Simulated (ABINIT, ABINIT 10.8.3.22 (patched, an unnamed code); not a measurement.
# Li2HN (R3m): changed settings of a GW run in ABINIT

Aim: change inputs of a GW run on Li2HN (R3m) and see what moves.

Program: ABINIT 10.8.3.22 (patched build). Level of theory: PBEsol and many-body steps on it, plane waves. Results are calculated unless marked as measured.

**1. Starting point**

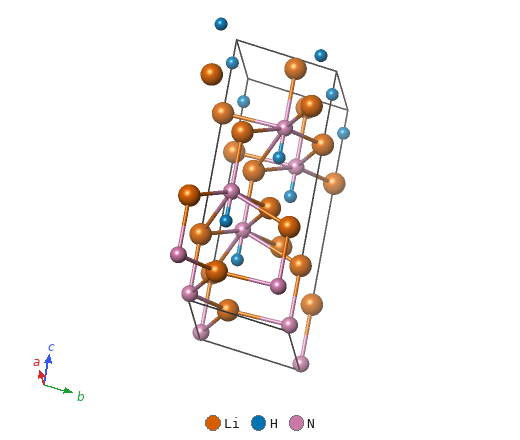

Start, viewed from a free direction; lithium orange, hydrogen blue, nitrogen pink. 2×1×1 cells are drawn. This picture shows the conventional cell, with its axes. Bonds to atoms that aren't drawn are left out. Some periodic images of atoms are drawn too.

The cell and positions are those that the Materials Project relaxed with its own functionals (PBE, PBE+U or r2SCAN), kept fixed.

**2. Screening, 4×4×4 mesh, 37 bands, screening to 114.3 eV**

This step: ABINIT 10.8.3.22 (patched build); RPA screening on PBEsol, plane waves, norm-conserving pseudopotentials.

The RPA dielectric matrix is built and inverted for each q.

run.abi reads:

```
acell 3*1.0 Angstrom
rprim 
  1.801550854310 1.040125870694 3.032341226900
  -1.801550854310 1.040125870694 3.032341226900
  0.000000000000 -2.080251741389 3.032341226900
ntypat 3
znucl 3 1 7
natom 4
typat 1 1 2 3
xred 
  0.282210000000 0.282210000000 0.282210000000
  0.747246000000 0.747246000000 0.747246000000
  0.088517000000 0.088517000000 0.088517000000
  0.975026000000 0.975026000000 0.975026000000
pp_dirpath "pseudos"
pseudos "Li.upf, H.upf, N.upf"
ecut 36
ngkpt 4 4 4
nshiftk 1
shiftk 0 0 0
kptopt 1
chksymbreak 0
istwfk *1
occopt 1
irdwfk 1
optdriver 3
nband 37
ecuteps 4.2
inclvkb 2
awtr 1
symchi 1
indata_prefix "in"
outdata_prefix "out"
tmpdata_prefix "tmp"
```

Command:

```bash
$ abinit run.abi > log
```

The log of the run:

```text
.Version 10.8.3.22 of ABINIT. v10.8.2 released Aug 2026.

 Symmetries : space group R3 m (#160); Bravais hR (rhombohedral)
[... echo of the input left out ...]
== DATASET  1 ==================================================================
-   mpi_nproc: 1, omp_nthreads: -1 (-1 if OMP is not activated)

--- !DatasetInfo
iteration_state: {dtset: 1, }
dimensions: {natom: 4, nkpt: 13, mband: 37, nsppol: 1, nspinor: 1, nspden: 1, mpw: 2393, }
cutoff_energies: {ecut:  36.0, pawecutdg:  -1.0, }
electrons: {nelect:   1.20000000E+01, charge:   0.00000000E+00, occopt:   1.00000000E+00, tsmear:   1.00000000E-02, }

 SCREENING: Calculation of the susceptibility and dielectric matrices

 Based on a program developped by R.W. Godby, V. Olevano, G. Onida, and L. Reining.
 Incorporated in ABINIT by V. Olevano, G.-M. Rignanese, and M. Torrent.
.Using double precision arithmetic ; gwpc =  8

[... cell and pseudopotentials left out ...]
--------------------------------------------------------------------------------

 ==== K-mesh for the wavefunctions ====
 Number of points in the irreducible wedge :    13
[... list of points left out ...]
 Together with  6 symmetry operations and time-reversal symmetry
 yields    64 points in the full Brillouin Zone.

 ==== Q-mesh for the screening function ====
 Number of points in the irreducible wedge :    13
[... list of points left out ...]
 Together with  6 symmetry operations and time-reversal symmetry
 yields    64 points in the full Brillouin Zone.

 setmesh: FFT mesh size selected  =    25x   25x   25
          total number of points  =        15625

 vcoul_init : cutoff-mode = AUXILIARY_FUNCTION
 q-points for optical limit:   1
     1)      0.000010    0.000020    0.000030

- screening: taking advantage of time-reversal symmetry
- Maximum band index for partially occupied states nbvw = 6
- Remaining bands to be divided among processors   nbcw = 31
- Number of bands treated by each node ~31

 Number of electrons calculated from density =   12.0000; Expected =   12.0000
 average of density, n =  0.052158
 r_s =    1.6603
 omega_plasma =   22.0301 [eV]

 calculating chi0 at frequencies [eV] :
  1    0.000000E+00    0.000000E+00
  2    0.000000E+00    2.203013E+01

--------------------------------------------------------------------------------
  q-point number  1        q = ( 0.000000, 0.000000, 0.000000) [r.l.u.]
--------------------------------------------------------------------------------
[... chi0 elements left out ...]
 For q-point:  0.000010 0.000020 0.000030
  dielectric constant =   3.6342
  dielectric constant without local fields =   4.1518

  Average fulfillment of the sum rule on Im[epsilon] for q-point    1 :     50.84  [%]
[... wings left out ...]
  q-point number  2        q = ( 0.250000, 0.000000, 0.000000) [r.l.u.]
--------------------------------------------------------------------------------
[... chi0 elements left out ...]
  Average fulfillment of the sum rule on Im[epsilon] for q-point    2 :     68.56  [%]

 [... 11 further q-points ...]
```

It took 21 s on 1 MPI rank of Arm Neoverse V1, shared host; peak memory 0.19 GiB.

Numbers from this step:

* ε∞ with local fields, on this mesh, along the program's q direction: 3.634
* the same without local fields: 4.152
* plasma frequency: 22.03 eV
* plane waves in the screening matrix: 101

Local fields lower ε∞ by 12 %. On a Γ-centred mesh this coarse the value itself is usually too large, while a short band sum pulls it down.

**3. Base**

The self-energy is evaluated for the states that the input lists, and the levels follow from it, in one-shot runs by the linearised quasiparticle equation.

This step: G0W0 on PBEsol, plane waves, norm-conserving pseudopotentials.

run.abi, as its differences from that of step 2:

```diff
@@ -25,8 +25,15 @@
 irdwfk 1
-optdriver 3
+optdriver 4
 nband 37
+gwcalctyp 0
+ecutsigx 36
+symsigma 1
+nkptgw 1
+kptgw 
+  0.0000000000 0.0000000000 0.0000000000
+bdgw 
+  5 8
 ecuteps 4.2
-inclvkb 2
-awtr 1
-symchi 1
+irdscr 1
+ppmodel 1
 indata_prefix "in"
```

Command:

```bash
$ abinit run.abi > log
```

The log of the run:

```text
.Version 10.8.3.22 of ABINIT. v10.8.2 released Aug 2026.

 Symmetries : space group R3 m (#160); Bravais hR (rhombohedral)
[... echo of the input left out ...]
== DATASET  1 ==================================================================
-   mpi_nproc: 1, omp_nthreads: -1 (-1 if OMP is not activated)

--- !DatasetInfo
iteration_state: {dtset: 1, }
dimensions: {natom: 4, nkpt: 13, mband: 37, nsppol: 1, nspinor: 1, nspden: 1, mpw: 2393, }
cutoff_energies: {ecut:  36.0, pawecutdg:  -1.0, }
electrons: {nelect:   1.20000000E+01, charge:   0.00000000E+00, occopt:   1.00000000E+00, tsmear:   1.00000000E-02, }

 SIGMA: Calculation of the GW corrections

 Based on a program developped by R.W. Godby, V. Olevano, G. Onida, and L. Reining.
 Incorporated in ABINIT by V. Olevano, G.-M. Rignanese, and M. Torrent.
.Using double precision arithmetic ; gwpc =  8

[... cell and pseudopotentials left out ...]
--------------------------------------------------------------------------------

 ==== K-mesh for the wavefunctions ====
 Number of points in the irreducible wedge :    13
[... list of points left out ...]
 Together with  6 symmetry operations and time-reversal symmetry
 yields    64 points in the full Brillouin Zone.

 ==== Q-mesh for screening function ====
 Number of points in the irreducible wedge :    13
[... list of points left out ...]
 Together with  6 symmetry operations and time-reversal symmetry
 yields    64 points in the full Brillouin Zone.

 vcoul_init : cutoff-mode = AUXILIARY_FUNCTION
 q-points for optical limit:   1
     1)      0.000010    0.000020    0.000030
 setmesh: FFT mesh size selected  =    40x   40x   40
          total number of points  =        64000

 Number of electrons calculated from density =   12.0000; Expected =   12.0000
 average of density, n =  0.052158
 r_s =    1.6603
 omega_plasma =   22.0301 [eV]

 === KS Band Gaps ===
  >>>> For spin  1
   Minimum direct gap =   2.4084 [eV], located at k-point      :   0.0000  0.0000  0.0000
   Fundamental gap    =   2.4084 [eV], Top of valence bands at :   0.0000  0.0000  0.0000
                                       Bottom of conduction at :   0.0000  0.0000  0.0000
 SIGMA fundamental parameters:
 PLASMON POLE MODEL  1
 number of plane-waves for SigmaX                 2373
 number of plane-waves for SigmaC and W            101
 number of plane-waves for wavefunctions          2373
 number of bands                                    37
 number of independent spin polarizations            1
 number of spinorial components                      1
 number of k-points in IBZ                          13
 number of q-points in IBZ                          13
 number of symmetry operations                       6
 number of k-points in BZ                           64
 number of q-points in BZ                           64
 number of frequencies for dSigma/dE                 9
 frequency step for dSigma/dE [eV]                0.25
 number of omega for Sigma on real axis              0
 max omega for Sigma on real axis  [eV]           0.00
 zcut for avoiding poles [eV]                     0.10

 EPSILON^-1 parameters (SCR file):
 dimension of the eps^-1 matrix on file            101
 dimension of the eps^-1 matrix used               101
 number of plane-waves for wavefunctions          2373
 number of bands                                    37
 number of q-points in IBZ                          13
 number of frequencies                               2
 number of real frequencies                          1
 number of imag frequencies                          1

 matrix elements of self-energy operator (all in [eV])

 Perturbative Calculation

--- !SelfEnergy_ee
iteration_state: {dtset: 1, }
kpoint     : [   0.000,    0.000,    0.000, ]
spin       : 1
KS_gap     :    2.408
QP_gap     :    3.936
Delta_QP_KS:    1.528
data: !SigmaeeData |
     Band     E0 <VxcDFT>   SigX SigC(E0)      Z dSigC/dE  Sig(E)    E-E0       E
        5   1.344 -15.942 -19.982   3.322   0.772  -0.296 -16.495  -0.554   0.791
        6   1.344 -15.942 -19.982   3.322   0.772  -0.296 -16.495  -0.554   0.791
        7   3.753 -10.253  -5.816  -3.247   0.819  -0.221  -9.279   0.974   4.727
        8   8.129  -9.332  -4.079  -3.695   0.824  -0.213  -8.048   1.284   9.412

== END DATASET(S) ==============================================================
================================================================================

 -outvars: echo values of variables after computation  --------
           etotal      0.0000000000E+00
            nband          37
             nkpt          13
          spgroup         160
 [... the other variables as echoed above ...]

 Calculation completed.
```

It took 3.4 s on 1 MPI rank; peak memory 0.2 GiB.

Numbers from this step:

| Item | Value |
| --- | --- |
| G0W0 gap on the points computed | 3.936 eV |
| starting gap on the mesh | 2.408 eV |
| k of the valence top | 0, 0, 0 |
| k of the conduction bottom | 0, 0, 0 |
| Z at the valence top | 0.772 |
| Z at the conduction bottom | 0.819 |
| least direct G0W0 gap on the computed points | 3.936 eV |

The gap on the mesh goes from 2.41 eV to 3.94 eV, a correction of +1.53 eV.

**4. Broadening of the poles**

run.abi, as its differences from that of step 3:

```diff
@@ -38,2 +38,3 @@
 ppmodel 1
+zcut 0.5 eV
 indata_prefix "in"
```

Command:

```bash
$ abinit run.abi > log
```

The log of the run:

```text
.Version 10.8.3.22 of ABINIT. v10.8.2 released Aug 2026.

 Symmetries : space group R3 m (#160); Bravais hR (rhombohedral)
[... echo of the input left out ...]
== DATASET  1 ==================================================================
-   mpi_nproc: 1, omp_nthreads: -1 (-1 if OMP is not activated)

--- !DatasetInfo
iteration_state: {dtset: 1, }
dimensions: {natom: 4, nkpt: 13, mband: 37, nsppol: 1, nspinor: 1, nspden: 1, mpw: 2393, }
cutoff_energies: {ecut:  36.0, pawecutdg:  -1.0, }
electrons: {nelect:   1.20000000E+01, charge:   0.00000000E+00, occopt:   1.00000000E+00, tsmear:   1.00000000E-02, }

 SIGMA: Calculation of the GW corrections

 Based on a program developped by R.W. Godby, V. Olevano, G. Onida, and L. Reining.
 Incorporated in ABINIT by V. Olevano, G.-M. Rignanese, and M. Torrent.
.Using double precision arithmetic ; gwpc =  8

[... cell and pseudopotentials left out ...]
--------------------------------------------------------------------------------

 ==== K-mesh for the wavefunctions ====
 Number of points in the irreducible wedge :    13
[... list of points left out ...]
 Together with  6 symmetry operations and time-reversal symmetry
 yields    64 points in the full Brillouin Zone.

 ==== Q-mesh for screening function ====
 Number of points in the irreducible wedge :    13
[... list of points left out ...]
 Together with  6 symmetry operations and time-reversal symmetry
 yields    64 points in the full Brillouin Zone.

 vcoul_init : cutoff-mode = AUXILIARY_FUNCTION
 q-points for optical limit:   1
     1)      0.000010    0.000020    0.000030
 setmesh: FFT mesh size selected  =    40x   40x   40
          total number of points  =        64000

 Number of electrons calculated from density =   12.0000; Expected =   12.0000
[...]
number of k-points in IBZ                          13
 number of q-points in IBZ                          13
 number of symmetry operations                       6
 number of k-points in BZ                           64
 number of q-points in BZ                           64
 number of frequencies for dSigma/dE                 9
 frequency step for dSigma/dE [eV]                0.25
 number of omega for Sigma on real axis              0
 max omega for Sigma on real axis  [eV]           0.00
 zcut for avoiding poles [eV]                     0.50

 EPSILON^-1 parameters (SCR file):
 dimension of the eps^-1 matrix on file            101
 dimension of the eps^-1 matrix used               101
 number of plane-waves for wavefunctions          2373
 number of bands                                    37
 number of q-points in IBZ                          13
 number of frequencies                               2
 number of real frequencies                          1
 number of imag frequencies                          1

 matrix elements of self-energy operator (all in [eV])

 Perturbative Calculation

--- !SelfEnergy_ee
iteration_state: {dtset: 1, }
kpoint     : [   0.000,    0.000,    0.000, ]
spin       : 1
KS_gap     :    2.408
QP_gap     :    3.936
Delta_QP_KS:    1.528
data: !SigmaeeData |
     Band     E0 <VxcDFT>   SigX SigC(E0)      Z dSigC/dE  Sig(E)    E-E0       E
        5   1.344 -15.942 -19.982   3.322   0.772  -0.296 -16.495  -0.554   0.791
        6   1.344 -15.942 -19.982   3.322   0.772  -0.296 -16.495  -0.554   0.791
        7   3.753 -10.253  -5.816  -3.247   0.819  -0.221  -9.279   0.974   4.727
        8   8.129  -9.332  -4.079  -3.695   0.824  -0.213  -8.048   1.284   9.413

== END DATASET(S) ==============================================================
================================================================================

 -outvars: echo values of variables after computation  --------
           etotal      0.0000000000E+00
            nband          37
             nkpt          13
          spgroup         160
 [... the other variables as echoed above ...]

 Calculation completed.
```

The job ended after 3.4 s (1 MPI rank; peak memory 0.2 GiB).

Numbers from this step:

```
G0W0 gap on the points computed              : 3.936 eV
starting gap on the mesh                     : 2.408 eV
k of the valence top                         : 0, 0, 0
k of the conduction bottom                   : 0, 0, 0
Z at the valence top                         : 0.772
Z at the conduction bottom                   : 0.819
least direct G0W0 gap on the computed points : 3.936 eV
```

Against G0W0 in ABINIT (4×4×4 mesh, 37 bands, screening to 114.3 eV, Godby-Needs plasmon pole), the gap moves by +0.000 eV.

**5. A keyword of another program**

run.abi, as its differences from that of step 4:

```diff
@@ -38,3 +38,3 @@
 ppmodel 1
-zcut 0.5 eV
+ecut_chi 100
 indata_prefix "in"
```

Command:

```bash
$ abinit run.abi > log
```

The log of the run:

```text
.Version 10.8.3.22 of ABINIT. v10.8.2 released Aug 2026.

 Symmetries : space group R3 m (#160); Bravais hR (rhombohedral)
================================================================================
 Values of the parameters that define the memory need of the present run
     intxc =       0    ionmov =       0      iscf =       7    lmnmax =       4
     lnmax =       4     mgfft =      40  mpssoang =       2    mqgrid =    3001
     natom =       4  nloc_mem =       1    nspden =       1   nspinor =       1
    nsppol =       1      nsym =       6    n1xccc =    2501    ntypat =       3
    occopt =       1   xclevel =       2
-    mband =          37        mffmem =           1         mkmem =          13
       mpw =        2393          nfft =       64000          nkpt =          13
================================================================================
  Rough estimation (10% accuracy) of disk space for files :
================================================================================

--------------------------------------------------------------------------------
------------- Echo of variables that govern the present computation ------------
--------------------------------------------------------------------------------
 -outvars: echo values of preprocessed input variables --------
            acell      1.8897261259E+00  1.8897261259E+00  1.8897261259E+00 Bohr

             bdgw           5       8
      chksymbreak           0
             ecut      3.60000000E+01 Hartree
          ecuteps      4.20000000E+00 Hartree
         ecutsigx      3.60000000E+01 Hartree
          ecutwfn      3.60000000E+01 Hartree
-          fftalg         112
           irdscr           1
           irdwfk           1

              ixc     -116133
[...]
kptrlatt        4    0    0      0    4    0      0    0    4
          kptrlen      2.72355017E+01
P           mkmem          13
            natom           4
            nband          37
            ngfft          40      40      40
             nkpt          13
           nkptgw           1
           npweps         101
          npwsigx        2373
           npwwfn        2373
             nsym           6
           ntypat           3
              occ      2.000000  2.000000  2.000000  2.000000  2.000000  2.000000
                       0.000000  0.000000  0.000000  0.000000  0.000000  0.000000
                       0.000000  0.000000  0.000000  0.000000  0.000000  0.000000
                       0.000000  0.000000  0.000000  0.000000  0.000000  0.000000
                       0.000000  0.000000  0.000000  0.000000  0.000000  0.000000
                       0.000000  0.000000  0.000000  0.000000  0.000000  0.000000
                       0.000000
        optdriver           4
            rprim      1.8015508543E+00  1.0401258707E+00  3.0323412269E+00
[...]
spgroup         160

             xred      2.8221000000E-01  2.8221000000E-01  2.8221000000E-01
[...]
8.8517000000E-02  8.8517000000E-02  8.8517000000E-02
                       9.7502600000E-01  9.7502600000E-01  9.7502600000E-01
            znucl        3.00000    1.00000    7.00000

================================================================================

 chkinp: Checking input parameters for consistency.

--- !ERROR
message: |
    Found token: `ECUT_CHI` in the input file.
    This name is not one of the registered input variable names (see
    Action: check your input file. Perhaps you mistyped the input variable,
    or specified "img", although this was not permitted for this input variable.

--- from the log ---
Found token: `ECUT_CHI` in the input file.
    This name is not one of the registered input variable names (see
    Action: check your input file. Perhaps you mistyped the input variable,
    or specified "img", although this was not permitted for this input variable.
```

Wall time 0.2 s (1 MPI rank); peak memory 0.05 GiB.

The run stopped with an error after 0.2 s.

The program's words: Found token: `ECUT_CHI` in the input file. This name is not one of the registered input variable names (see Action: check your input file. Perhaps you mistyped the input variable, or specified "img", although this was not permitted for this input variable.

The fault put into this input: a keyword of another program.

**6. The runs together**

Times are wall times on 1 MPI rank of Arm Neoverse V1, shared host, good to a factor of about two. A run's time includes the screening step that it read.

| run | mesh | bands | screening cutoff (eV) | DFT gap (eV) | gap on the mesh (eV) | direct (eV) | ε∞ used | time |
| --- | --- | --- | --- | --- | --- | --- | --- | --- |
| base | 4×4×4 | 37 | 114.3 | 2.408 | 3.936 | 3.936 | 3.63 | 24 s |
| broadening of the poles | 4×4×4 | 37 | 114.3 | 2.408 | 3.936 | 3.936 | 3.63 | 24 s |

**7. Summary of results**

```yaml
base: 3.936 eV
broadening_of_the_poles: 3.936 eV
known_limits: not at the basis limit; coarse k mesh
```

What this shows: Broadening of the poles: no change against base (keys changed: zcut). Bands and cutoff are finite, so the gap is not at the basis limit. The miss can reach some tenths of an eV and take either sign; the mesh is an error of its own. In the G0W0 runs levels were corrected at 1 k point alone, so a gap called «on the mesh» is the least over those, and an edge elsewhere would be missed. The 4×4×4 mesh is coarse for this cell, which bears on the long-range parts of exchange and screening.

[Paths, hosts, dates, memory and timing lines, banners, echoed tables and standing remarks are left out of the program output.]

[Logs are printed without paths, hosts, clocks, repeated set-up lines and the standing remarks that a program may print on its own settings, such as how far it seeks lower states.]

[Runs of the session that timed out or met a known fault of the program may be left out.]

[Hosts, paths, dates, database ids (printed as entryN), source tags and the programs' standing remarks are cut or masked in the printed files.]

[G0W0 gaps are taken among the corrected bands and points alone; a level outside them can change the order at an edge.]

[Where the unnamed code stands beside ABINIT at settings called matched, ABINIT's density can come from a denser mesh and the files from another edition; pairs whose starting gaps differed by over 0.03 eV were left out, so agreement reads better than it is.]
